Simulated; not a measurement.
# V_O (site 1) in CaAl2SiO6 (C2), charge +2, part 2 of 2

Wanted: the geometry of V_O (site 1) at charge +2 in CaAl2SiO6 (C2), and the states that it brings. We take a cell of 80 host atoms with 1 O taken out.

Plane-wave PAW DFT, PBEsol; relaxation and single points of a defect supercell at fixed charge in a uniform background.

So far: The starting structure; Geometry, PBEsol.

## (2) Geometry, PBEsol (continued)

Level of this step: plane-wave PAW DFT, PBEsol; relaxation of all atoms of a defect supercell at fixed charge in a uniform background; PAW set soft_1.

The steps of the relaxation:

| step | energy less that of the first step (eV) | largest force component (eV/Å) |
| --- | --- | --- |
| 1 | 0.0000 | 3.4595 |
| 2 | -2.6941 | 2.4013 |
| 3 | -4.1823 | 0.9111 |
| 4 | -4.5170 | 0.3491 |
| 5 | -4.6476 | 0.4384 |
| 6 | -4.7935 | 0.4869 |
| 7 | -4.9422 | 0.5609 |
| 8 | -4.8732 | 1.7509 |
| 9 | -5.0674 | 0.2271 |
| 10 | -5.0854 | 0.0389 |
| 11 | -5.0866 | 0.0125 |

Relaxation step 8 was tried and not accepted.

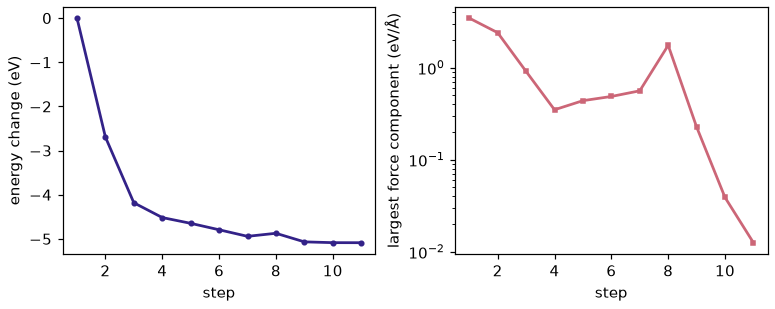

Energy and largest force along the relaxation.

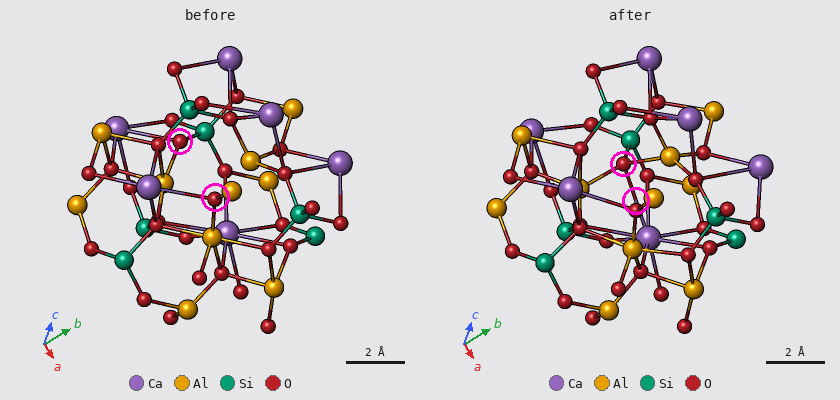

Before and after: the atoms that start within 5 Å of the centre. O61, which moves most, is ringed if it is among them. A ring with no atom in it marks the empty centre.

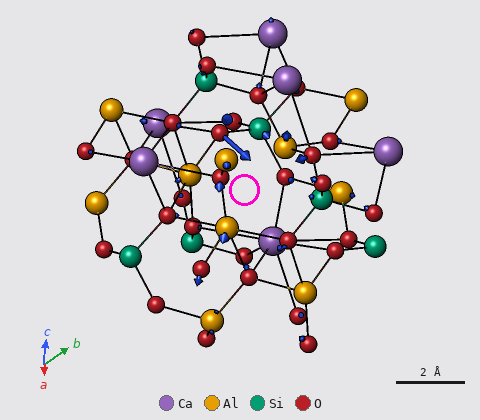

Displacements in the relaxation from the typed sites near the centre, exaggerated, the mean shift taken out; the longest in the cell stands for 1.09 Å. A ring marks the centre wherever it is empty.

The atoms that moved most (Å, from the sites as typed, ahead of the random displacement, the mean shift of all atoms taken out):

| atom | dx | dy | dz | length |
| --- | --- | --- | --- | --- |
| O61 | -0.189 | 0.235 | 1.044 | 1.087 |
| O55 | 0.012 | 0.518 | 0.034 | 0.519 |
| Al20 | -0.226 | 0.259 | 0.163 | 0.380 |
| O77 | -0.233 | -0.062 | -0.256 | 0.351 |
| O51 | -0.211 | 0.182 | 0.174 | 0.329 |
| Al10 | 0.212 | -0.175 | -0.167 | 0.322 |
| O39 | -0.263 | 0.068 | 0.094 | 0.287 |
| Si28 | -0.049 | 0.118 | 0.251 | 0.282 |

The largest force component ends at 0.0125 eV/Å, within the tolerance of 0.02 eV/Å. The energy fell by 5.09 eV, counted from the randomly displaced start.

Neighbours of the ideal centre at the end:

| atom | distance (Å) |
| --- | --- |
| O61 | 1.736 |
| Al10 | 1.948 |
| Al22 | 2.015 |
| Al20 | 2.363 |
| O57 | 2.404 |
| O46 | 2.453 |
| O77 | 2.534 |
| Ca1 | 2.538 |

## (3) Single point

The relaxed structure is kept and the sampling changed to a 2×2×2 shifted mesh. This run also reports how far each state near the gap is spread.

The sampling is now a 2×2×2 shifted mesh.

Input file qp2.point/input.yaml:

```yaml
crystal:
  checkpoint: "../qp2.relax.run"
  host: checkpoint
total_charge: 2
basis:
  ecutwfc: 420
  xc_grid: 2
hamiltonian:
  xc: pbesol
  pseudopotentials: { kind: paw, paw: { folder: soft_1 }, xc_functional: pbe }
kpoints:
  mp_grid: { grid: [2, 2, 2], shift: [0.5, 0.5, 0.5] }
scf:
  occupations: { method: fermi_dirac, width: 0.01 }
  max_iter: 80
output:
  forces: true
  eigenvalues: true
  charged_corrections:
    epsilon: [[3.17, 0.0, 0.05], [0.0, 3.19, 0.0], [0.05, 0.0, 3.27]]
    static_epsilon: [9.52, 8.94, 9.96]
    defect_position: [0.342257, 0.521111, 0.574225]
  eigenstates: { localisation: true }
  populations: true
  band_densities: [{ bands: [v1, v1] }, { bands: [c1, c1] }]
  write_density: true
  write_potential: true
  volumetric_format: npy
  elf: true
checkpoint:
  read: "../qp2.relax.run"
  write: "../qp2.point.run"
  compress: false
  write_wavefunctions: false
  write_every: 100000
```

Command:

```console
> dft run input.yaml --threads 4 --pin off --max-ram 7536MiB --backend cpu --events-out ev --progress --plain --runs-dir out
```

Numbers of over 12 decimals in the logs are rounded to 6 here.

Log:

```text
[...]
crystal.checkpoint: the structure is that of <dir>, a `relax` run, at its step 11: its result, under pbesol at a charge of 2 e; 79 atoms read, 0 with a starting moment; crystal.structure_sha256 for this input is
[...]
Crystal: 79 atoms, lattice volume = 842.379 Å³
Basis set: ecut = 420 eV, 16435 PW (Γ), exchange–correlation on 144×144×180 points (8 copies of the dense FFT grid, shifted against one another)
Bands: 299, of which v1, the nominal top of the filled ones, is band 220 counted from 1 (219 counted from 0)
Symmetry: 1 space group operations
[...]
k-points: 4 of 8 (time reversal used)
[...]
Stability of the state it starts from, as read at its close in the unpolarized treatment: not read negative (Ritz values of 1 − χ₀K, real part plus size of imaginary part, from 1.1 to 1.4, by its mixing steps under no symmetry)
[...]
iter 1 solved again at ethr=4.44e-7 eV; its pass at ethr=3.10e-3 eV (dr2=1.95e-3 eV) is discarded
[...]
SCF iter   6: F=-54212.418215 eV  HF=-54212.418215 eV  |F-HF|=3.57e-10  |Δ(HF+E_count)|=   4.18e-9  Δρ=8.88e-7  dr2=5.86e-9  ethr=2.27e-11  ⟨swp⟩=8.0  Hψ=6191  notcnv=0
SCF 1 converged in 6 iterations: F = -54212.418215 eV  dr2 = 5.86e-9
[...]
SCF converged after 6 iterations
Free energy (F): -54212.418215 eV
[...]
Internal energy: -54212.418215 eV  (E = F + TS)
E sigma→0 (E₀):  -54212.418215 eV
Fermi energy:    8.611205 eV
[...]
--- Forces (eV/Å), atoms counted from 1 ---
  atom   1  Ca     0.00274135    -0.00148812    -0.00547363
  atom   2  Ca    -0.00392051     0.00172271     0.00254123
  [... 7 atoms left out ...]
  atom  10  Al    -0.00519927     0.00268024     0.01072819
  [... 9 atoms left out ...]
  atom  20  Al     0.00610183    -0.00373915    -0.01213117
  [... 1 atom left out ...]
  atom  22  Al    -0.00287437     0.01141544    -0.00507748
  [... 23 atoms left out ...]
  atom  46  O     -0.00259799    -0.00068667     0.00278466
  [... 10 atoms left out ...]
  atom  57  O     -0.00115262    -0.00137347     0.00313000
  [... 3 atoms left out ...]
  atom  61  O     -0.01184217     0.00388712     0.00316422
  [... 7 atoms left out ...]
  atom  69  O      0.00616501    -0.01143595    -0.00867382
  [... 3 atoms left out ...]
  atom  73  O     -0.00323207    -0.00302738     0.00173156
  [... 3 atoms left out ...]
  atom  77  O      0.00214496     0.00374062    -0.00074151
  [... 2 atoms left out ...]
  max |Σ_I F_I| component: 1.78e-5 eV/Å
--- Charged-cell corrections in eV (Makov–Payne, q = +2.000 e, ε = [[3.170, 0.000, 0.050], [0.000, 3.190, 0.000], [0.050, 0.000, 3.270]] of the electrons, [9.520, 8.940, 9.960] with the ions) ---
[...]
F Makov-Payne    = n/a  (the rows are of the electrons' constant alone; dft place-levels tells what screens the charge)
[...]
--- Band table (eV) ---
[...]
[... further k-points left out ...]
--- Löwdin populations: 79 sites ---
  site symbol       q [e]
     0     Ca      8.1821
     1     Ca      8.1784
  [... 7 atoms left out ...]
     9     Al      1.7743
  [... 9 atoms left out ...]
    19     Al      1.7971
  [... 1 atom left out ...]
    21     Al      1.7632
  [... 23 atoms left out ...]
    45      O      6.8468
  [... 10 atoms left out ...]
    56      O      6.7670
  [... 3 atoms left out ...]
    60      O      6.7540
  [... 7 atoms left out ...]
    68      O      6.7772
  [... 3 atoms left out ...]
    72      O      6.8123
  [... 3 atoms left out ...]
    76      O      6.8202
  [... 2 atoms left out ...]
  spilling = 0.011500 (of n_electrons = 440.000000)
--- Band densities, each state counted as filled ---
  window                                       electrons  max residual (eV)  cut levels
  bands: [v1, v1]                               2.000000             2.1e-9           0
  bands: [c1, c1]                               2.000000             4.7e-4           0
```

Elapsed: 2.8 min, on 4 threads of Arm Neoverse N1, shared host; peak memory 4.5 GiB.

Under PBEsol at a 2×2×2 shifted mesh the largest force component on this structure is 0.02 eV/Å.

From eigenstates.tsv, first k-point; energies on the run's zero. The participation number counts the atoms that a state is spread over, of 79; bands count from 0.

| spin | band | energy (eV) | occupation | participation | largest share on | share |
| --- | --- | --- | --- | --- | --- | --- |
| both | 214 | 6.191 | 2.00 | 7.9 | O50 | 0.32 |
| both | 215 | 6.251 | 2.00 | 8.8 | O38 | 0.26 |
| both | 216 | 6.279 | 2.00 | 7.7 | O51 | 0.26 |
| both | 217 | 6.517 | 2.00 | 3.6 | O49 | 0.47 |
| both | 218 | 6.668 | 2.00 | 3.3 | O48 | 0.40 |
| both | 219 | 6.747 | 2.00 | 3.3 | O38 | 0.44 |
| both | 220 | 10.466 | 0.00 | 17.2 | Al10 | 0.13 |
| both | 221 | 11.857 | 0.00 | 52.7 | O61 | 0.06 |
| both | 222 | 12.415 | 0.00 | 30.7 | Ca4 | 0.08 |
| both | 223 | 12.795 | 0.00 | 23.2 | Ca1 | 0.16 |
| both | 224 | 12.884 | 0.00 | 27.8 | Ca7 | 0.10 |

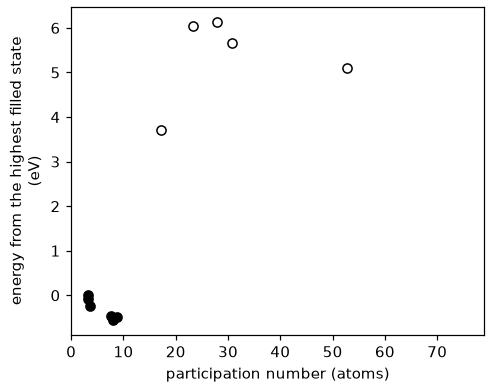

States next to the filling edge at the first k-point: energy against spread. Filled marks are occupied, open marks empty.

Under PBEsol at the first k-point of a 2×2×2 shifted mesh, the highest filled state is spread over 3 of 79 atoms, and the lowest empty one, 3.72 eV above it, is spread over 17 of 79 atoms.

Valence electrons by atom (Löwdin), nearest atoms first, with the excess over far atoms of the same element, which can also hold differences between inequivalent host sites (the log counts sites from 0):

| atom | distance from the centre (Å) | electrons | excess |
| --- | --- | --- | --- |
| O61 | 1.74 | 6.754 | -0.088 |
| Al10 | 1.95 | 1.774 | -0.018 |
| Al22 | 2.01 | 1.763 | -0.029 |
| Al20 | 2.36 | 1.797 | 0.005 |
| O57 | 2.40 | 6.767 | -0.075 |
| O46 | 2.45 | 6.847 | 0.004 |
| O77 | 2.53 | 6.820 | -0.022 |
| Ca1 | 2.54 | 8.182 | 0.004 |

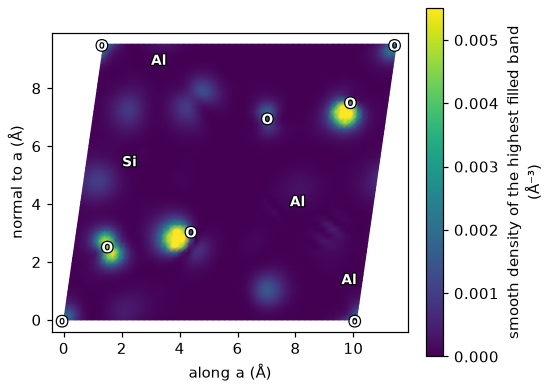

Smooth density of the highest filled band in the ab plane at fractional z = 0.574, through the centre, with atoms of Al and Si and O within 0.45 Å of it.

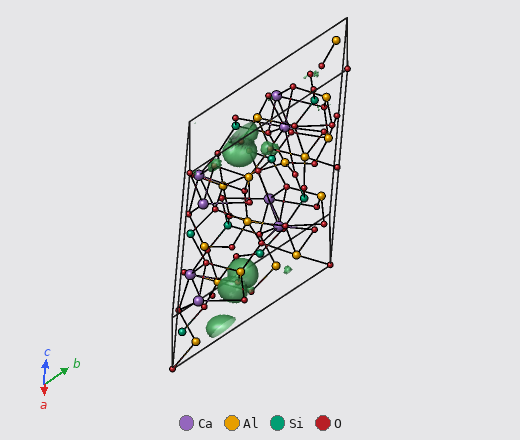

Surface of smooth density of the highest filled band = 0.037 Å⁻³, which holds about 70 % of the integral of its size. Bonds to atoms that aren't drawn are left out.

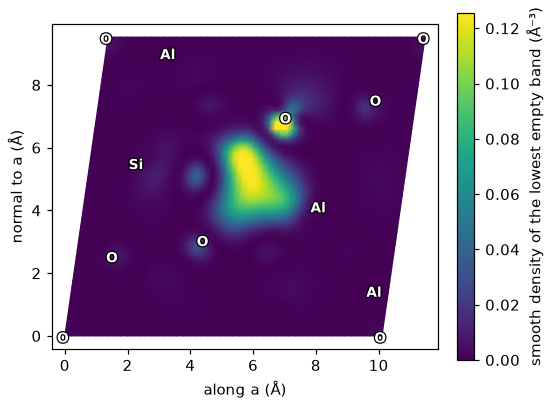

Smooth density of the lowest empty band in the ab plane at fractional z = 0.574, through the centre, with atoms of Al and Si and O within 0.45 Å of it.

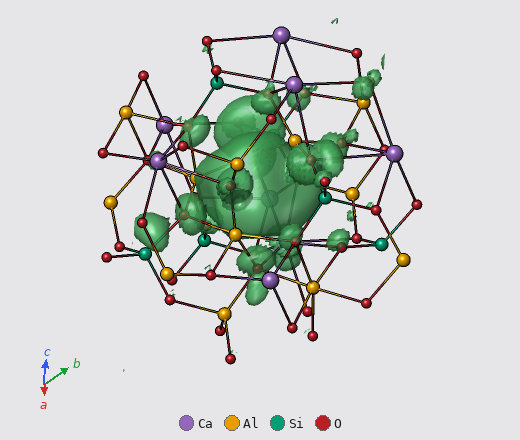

Surface of smooth density of the lowest empty band = 0.011 Å⁻³, which holds about 70 % of the integral of its size. Atoms within 5.5 Å of the centre are drawn.

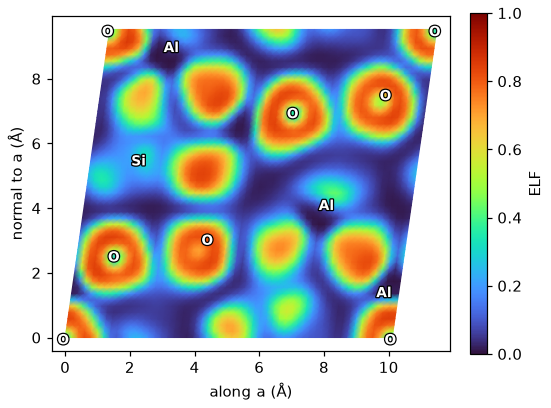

ELF in the ab plane at fractional z = 0.574, through the centre, with atoms of Al and Si and O within 0.45 Å of it. It is the smooth field of the valence electrons, not physical close to the nuclei.

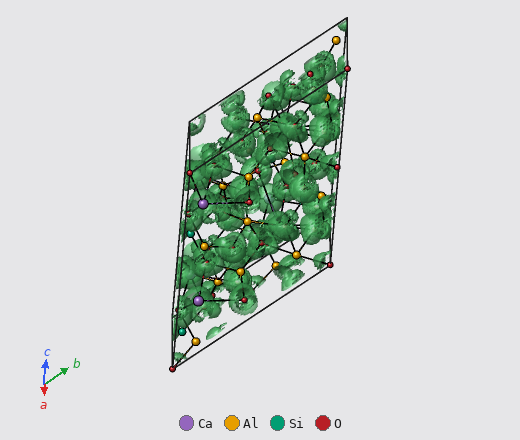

Surface of ELF = 0.8. Bonds to atoms that aren't drawn are left out.

## (4) Outcome

| Property | Result |
| --- | --- |
| charge | +2 |
| total moment | none, the run has no spin polarisation |
| energy gained in the first finished relaxation of this state as set up | 5.09 eV, from the randomly displaced start |
| largest displacement from the ideal sites | 1.09 Å |
| atoms nearest to the centre | O 1.74, Al 1.95, Al 2.01, Al 2.36, O 2.40, O 2.45 Å |
| highest filled state at the first k-point | spread over 3 of 79 atoms |
| lowest empty state at the first k-point | 3.72 eV above it, spread over 17 of 79 atoms |

In words: At charge +2 the cell relaxes by 5.09 eV from its start (a figure that depends in part on that start) in its first finished relaxation; after the last one (PBEsol) atoms stand up to 1.09 Å from the ideal sites; at the first k-point the highest filled state is spread over 3 of 79 atoms and the lowest empty one lies 3.72 eV above it. The energy fell by 5.087 eV from the randomly displaced start; against the sites as typed, O61 ends farthest off, by 1.09 Å, once the mean shift is taken out. Limits: PBEsol makes the gap too small and tends to spread out bound carriers.

[Logs are printed without paths, hosts, clocks, repeated set-up lines and the standing remarks that a program may print on its own settings, such as how far it seeks lower states.]

[Hosts, paths, dates, database ids (printed as entryN), source tags and the programs' standing remarks are cut or masked in the printed files.]

[A defect's name tells the site on which it was built; relaxed atoms can leave that site.]

[For some hosts the program warned that the k-mesh of the response run may be too coarse for force constants and the static dielectric constant; such warnings are not shown here.]
